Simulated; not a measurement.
**Run report: MgCd2S3, single-point calculation**

The run: single-point calculation of MgCd2S3 (6 atoms in the cell). Method and program: DFT r2SCAN, scalar-relativistic, plane waves, PAW, no spin polarisation.

The structure was made by a generator, so it may or may not be a known phase. Figures and captions count atoms from 1; the log counts them from 0 in places.

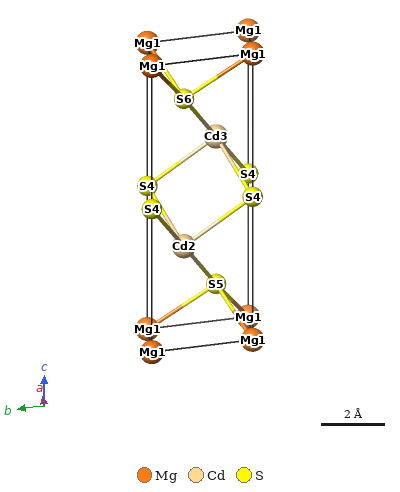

Figure 1. The input geometry (ball-and-stick view of the cell of the calculation, seen at an oblique angle; atoms are numbered from 1 in the order of the input). An atom can appear more than once, as a periodic image.

### Summary

```tsv
quantity	value
outcome	converged
space group (tolerance 0.01 Å)	P-3m1 (164)
electrons treated	68
free energy	−21186.3898 eV
Fermi energy	8.961 eV
gap on the k-point mesh	1.43 eV
gap on the band path	1.43 eV
hardware	1 thread of Intel Xeon @ 2.50GHz (Skylake/Cascade Lake), 189 GiB of memory available, shared host
wall time	1.7 min
peak memory	0.76 GiB
```

### Input file
```yaml
crystal:
  lattice:
    - [3.826559142, 0.0, 0.0]
    - [-1.913279571, 3.313897426, 0.0]
    - [0.0, 0.0, 9.3808635501]
  atoms:
    - { symbol: Mg, position: [0.0, 0.0, 0.0] }
    - { symbol: Cd, position: [0.3333333333, 0.6666666667, 0.3288206439] }
    - { symbol: Cd, position: [0.6666666667, 0.3333333333, 0.6711793561] }
    - { symbol: S, position: [0.0, 0.0, 0.5] }
    - { symbol: S, position: [0.6666666667, 0.3333333333, 0.1558803438] }
    - { symbol: S, position: [0.3333333333, 0.6666666667, 0.8441196562] }
basis:
  ecutwfc: 500
kpoints:
  mp_grid: { grid: [12, 12, 4] }
  band_path: { path: [VBM, CBM], npoints: 2 }
hamiltonian:
  xc: r2scan
scf:
  occupations: { method: gaussian, width: 0.02 }
output:
  forces: false
  stress: false
  eigenvalues: true
checkpoint:
  read: start.run
  write: ck
  compress: false
  write_wavefunctions: false
  write_every: 100000
```

Command:
```bash
dft run input.yaml --threads 1 --pin off --max-ram 2560MiB --backend cpu --events-out ev --progress --plain --runs-dir out
```

### What the program printed
```
Engine: dft, x86_64-unknown-linux-gnu
Pseudopotentials: kind: paw
Pseudopotential: Mg, paw, valence charge 10, recommended cutoff 500 eV (meta_gga), Mg.paw
Pseudopotential: Cd, paw, valence charge 20, recommended cutoff 500 eV (meta_gga), Cd.paw
Pseudopotential: S, paw, valence charge 6, recommended cutoff 500 eV (meta_gga), S.paw
Functional definition: r2SCAN
  parameter k0 = 0.174
  parameter k1 = 0.065
  parameter a1 = 4.9479
  exchange = r2scan_x(k0 = k0, k1 = k1, a1 = a1)
  correlation = r2scan_c
Crystal: 6 atoms, lattice volume = 118.957 Å³
Basis set: ecut = 500 eV, 2981 PW (Γ), exchange–correlation on 120×120×288 points (64 copies of the dense FFT grid, shifted against one another)
Bands: 41, of which v1, the nominal top of the filled ones, is band 34 counted from 1 (33 counted from 0)
Symmetry: 12 space group operations
Space group: P-3m1 (ITA 164), of the structure as read, at distance tolerance 4.9e-5 Å
k-points: 69 of 576
Non-local potential: Mg, projectors of the file, l = 0: 3, l = 1: 2, l = 2: 1
Non-local potential: Cd, projectors of the file, l = 0: 3, l = 1: 2, l = 2: 2, l = 3: 1
Non-local potential: S, projectors of the file, l = 0: 2, l = 1: 2, l = 2: 2
PAW form: soft (Blöchl's): semilocal exchange-correlation on the pseudo side does not see the compensation charge
PAW frozen core: Mg, regenerated for the run's functional (the file was generated under x = pbe(κ = 0.804, μ = 0.2195149727645171), c = pbe(β = 0.06672455060314922))
PAW frozen core: Cd, regenerated for the run's functional (the file was generated under x = pbe(κ = 0.804, μ = 0.2195149727645171), c = pbe(β = 0.06672455060314922))
PAW frozen core: S, regenerated for the run's functional (the file was generated under x = pbe(κ = 0.804, μ = 0.2195149727645171), c = pbe(β = 0.06672455060314922))
PAW one-centre angular grid: Mg, 302 points (default); XC on 224 Gauss nodes
PAW one-centre angular grid: Cd, 590 points (default); XC on 160 Gauss nodes
PAW one-centre angular grid: S, 302 points (default); XC on 160 Gauss nodes
Initial density: read from a saved state, or passed on in memory by an earlier SCF of this step, an earlier step, the calling program or the single point that the run made first
Stability of the state it starts from, as read at its close in the unpolarized treatment: not read negative (Ritz values of 1 − χ₀K, real part plus size of imaginary part, from 0.98 to 1.1, by its mixing steps under the symmetry group of the SCF that read it)
Initial wavefunctions: pseudopotential atomic-orbital guess
Functional: x = r2scan, c = r2scan; τ floored in thin density (d = 2e-4 eV/Å³)
iter 1 solved again at ethr=3.71e-8 eV; its pass at ethr=3.10e-3 eV (dr2=2.53e-5 eV) is discarded
SCF iter   1: F=—  HF=-21186.389776 eV  |F-HF|=—  |Δ(HF+E_count)|=         —  Δρ=3.02e-6  dr2=1.03e-8  dr2_τ=3.79e-10  ethr=3.71e-8  ⟨swp⟩=3.9  Hψ=18707  notcnv=0
preconditioner: auto → Resta (q_TF=auto, 2.485 Å⁻¹)  ε∞=4.6  [insulator: Δε(μ)=1.430 eV  Ē_g=11.834 eV  σ=0.020 eV  W_gap=1.00  n_scr=36 (ndim 8)  ℏωp=22.6 eV  f_vac=0.000  D(μ)=0.00/eV (n_scr^D=0)  ε∞_Penn≈4.6]
SCF iter   2: F=-21186.389776 eV  HF=-21186.389776 eV  |F-HF|=2.30e-9  |Δ(HF+E_count)|=   3.53e-8  Δρ=1.72e-6  dr2=3.80e-9  dr2_τ=1.15e-10  ethr=1.52e-11  ⟨swp⟩=5.4  Hψ=8534  notcnv=0
SCF 1 converged in 2 iterations: F = -21186.389776 eV  dr2 = 3.80e-9
  greatest PAW one-centre occupation: 1.002 electrons in one spin orbital (limit 2), on the Cd atom at site 2 (counted from 0), in its partial waves of l = 1
NSCF: frozen V_eff on 34 k-points
NSCF: frozen V_eff on 34 k-points
NSCF: frozen V_eff on 34 k-points
NSCF: frozen V_eff on 34 k-points
NSCF: frozen V_eff on 34 k-points
NSCF: frozen V_eff on 14 k-points
NSCF: frozen V_eff on 28 k-points
NSCF: frozen V_eff on 21 k-points
NSCF: frozen V_eff on 21 k-points
NSCF: frozen V_eff on 7 k-points
NSCF: frozen V_eff on 7 k-points
NSCF: frozen V_eff on 3 k-points
SCF converged after 2 iterations
Free energy (F): -21186.389776 eV
Harris-Foulkes:  -21186.389776 eV  (|F-HF|=2.30e-9)
Internal energy: -21186.389776 eV  (E = F + TS)
E sigma→0 (E₀):  -21186.389776 eV
Fermi energy:    8.960981 eV
--- Per-component energies (eV) ---
  E_band       = -1310.055652
  E_kinetic    = 1407.735996
  E_local      = -9270.627591  (includes V_loc(G=0)·N_el)
  E_nonlocal   = 251.994768
  E_hartree    = 4126.244809
  E_xc         = -640.022442
  E_vxc        = -814.674383  (∫ρ·V_xc dr)
  E_paw        = -10340.310503  (= ΣΔE_a)
  E_vpaw       = -1186.619654  (= ΣTr[D̂ρ^β])
  E_aug_tail   = 0.000013  (compensation charges beyond the density's cutoff)
  E_vtau       = 49.643366  (kinetic-family band-sum trace: ∫τ·v_τ [+ j·A + Jᵃ·Aᵃ] dr)
  E_ewald      = -6719.919776
  E_core_change = -1.485050  (= ΣΔE_core)
  E_smearing   = -0.000000  (= −TS)
  E_closure    = 0.000000  (closes the sum)
  Σ components = -21186.389776   (vs F -21186.389776, Δ=0.00e0)
--- Band table (eV; the first three rows and the last of 69) ---
  k-point 0: bands = ["-96.0224", "-96.0224", "-69.6562", "-56.1946", "-56.1946", "-56.1945", "-56.1945", "-56.1889", "-56.1881", "-34.7626", "-34.7505", "-34.7505", "-4.9009", "-4.1559", "-4.0072", "0.2369", "0.2369", "0.3318", "0.3840", "0.3840", "0.4104", "0.5170", "0.5170", "0.6070", "0.6070", "4.1399", "4.2881", "7.5888", "7.5888", "7.7304", "7.7304", "7.7313", "8.2460", "8.2460", "10.5078", "12.8223", "12.8796", "15.5186", "15.5186", "15.6067", "15.7667"]
  k-point 1: bands = ["-96.0224", "-96.0224", "-69.6562", "-56.1946", "-56.1946", "-56.1944", "-56.1944", "-56.1889", "-56.1881", "-34.7626", "-34.7505", "-34.7505", "-4.8386", "-4.3956", "-3.8177", "0.2362", "0.2362", "0.3115", "0.3848", "0.3848", "0.4201", "0.5171", "0.5171", "0.6069", "0.6069", "3.6221", "5.0977", "7.1861", "7.5185", "7.5185", "7.8375", "7.8375", "8.2100", "8.2100", "11.0179", "12.7053", "12.7630", "15.1648", "15.1648", "15.6215", "16.3298"]
  k-point 2: bands = ["-96.0224", "-96.0224", "-69.6562", "-56.1946", "-56.1946", "-56.1945", "-56.1945", "-56.1889", "-56.1881", "-34.7626", "-34.7505", "-34.7505", "-4.6622", "-4.6583", "-3.7191", "0.2354", "0.2354", "0.2936", "0.3855", "0.3855", "0.4271", "0.5173", "0.5173", "0.6067", "0.6067", "3.4164", "6.1257", "6.1676", "7.4774", "7.4774", "7.9321", "7.9321", "8.1573", "8.1573", "11.6907", "12.3344", "12.6590", "15.0070", "15.0070", "15.7774", "16.3398"]
  k-point 68: bands = ["-96.0223", "-96.0223", "-69.6561", "-56.1957", "-56.1955", "-56.1955", "-56.1954", "-56.1883", "-56.1883", "-34.7621", "-34.7526", "-34.7526", "-3.8407", "-3.6270", "-3.6270", "0.2790", "0.4068", "0.4068", "0.4609", "0.5096", "0.6385", "0.6385", "0.6426", "0.6426", "0.9836", "4.1475", "4.1475", "4.5068", "5.5948", "5.5948", "5.9315", "6.6513", "6.6513", "6.9059", "12.2782", "12.2782", "14.0370", "14.6656", "14.9002", "14.9002", "16.6267"]
```

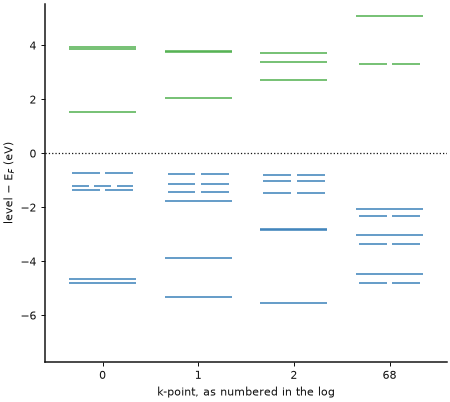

Figure 2. Kohn–Sham levels near the Fermi level (dotted) at the few k-points that the log prints; levels within 0.02 eV of each other stand side by side. Among these points the highest filled and lowest empty levels are 2.26 eV apart; the gap on the full mesh, 1.43 eV, has an edge at a point that isn't printed.
